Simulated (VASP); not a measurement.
# SiO₂: electron bands, by element

SiO₂, tetragonal, space group I4̄2d (No. 122); a = 4.748 Å and c = 7.488 Å. An LDA calculation by VASP (a plane-wave cutoff of 440 eV and 6 × 6 × 6 k-points). The size of the dots shows how much of each state lies on each element, as shares of the weight projected on atoms.

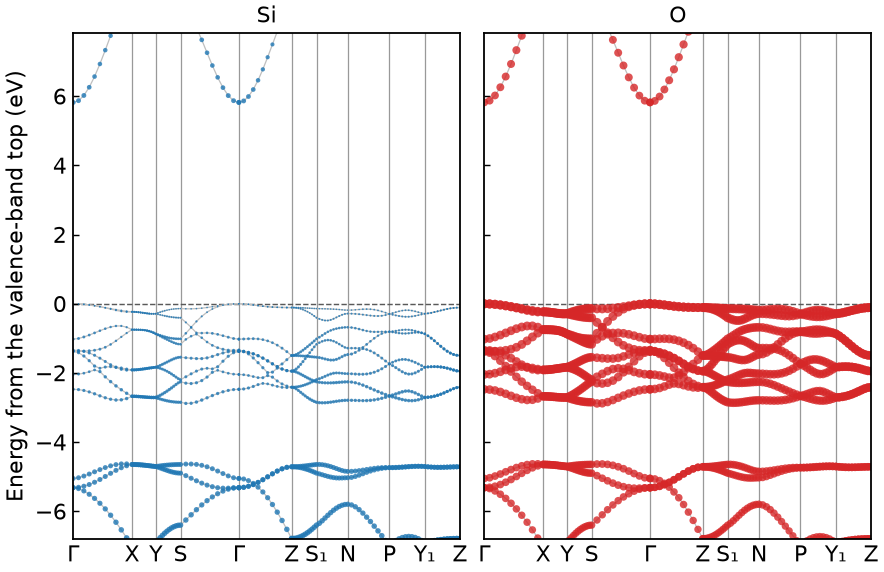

At the valence-band top, at Γ, 98 % of the weight lies on O and 2 % on Si. At the conduction-band bottom, at Γ, 71 % of the weight lies on O and 29 % on Si. Both band edges lie at Γ on this path. The smallest gap on the path, 5.82 eV, is a vertical one to within 0.01 eV. LDA as a rule gives too small a gap, so the measured one is probably larger. SiO₂ normally takes another structure (P3₁21).

The run (VASP, SCF and bands, LDA, SiO2, 6 atoms, k-mesh 6×6×6, cutoff 440 eV) took 38 s on 8 MPI ranks of Intel Xeon Platinum 8488C (Sapphire Rapids), shared host.
